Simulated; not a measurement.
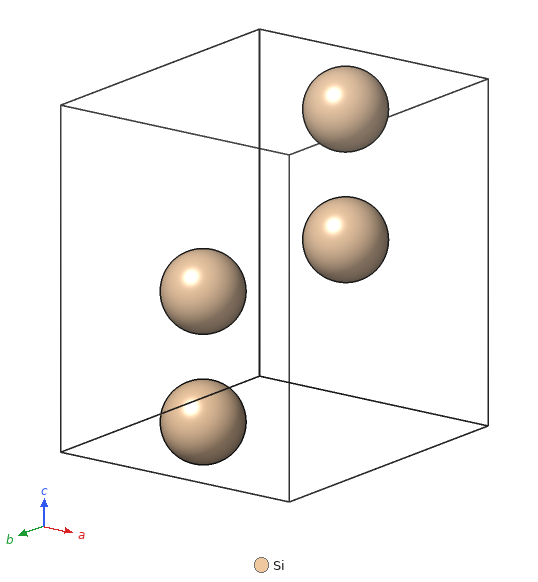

Spheres-only drawing of the structure, looking from a general direction. Thin lines show the conventional unit cell, with boundary atoms drawn in all their periodic places.

Give a description of the structure.

The element is silicon. The atoms follow space group P6_3/mmc (No. 194); the Bravais lattice is primitive hexagonal. Among the common structure types it is hexagonal diamond (lonsdaleite type). The cell holds four atoms. Each Si atom is coordinated by four Si in a tetrahedral arrangement.

Origin of the cell: a structure listed in the Materials Project. The cell was then strained or its atoms displaced on purpose. It went into a calculation with the program.

The run behind this (4 atoms in its input, 2 SCF iterations) took 12 s on one thread of Arm Neoverse V2, with a peak memory of 0.53 GiB. The host was shared with other jobs. The program was a development build.
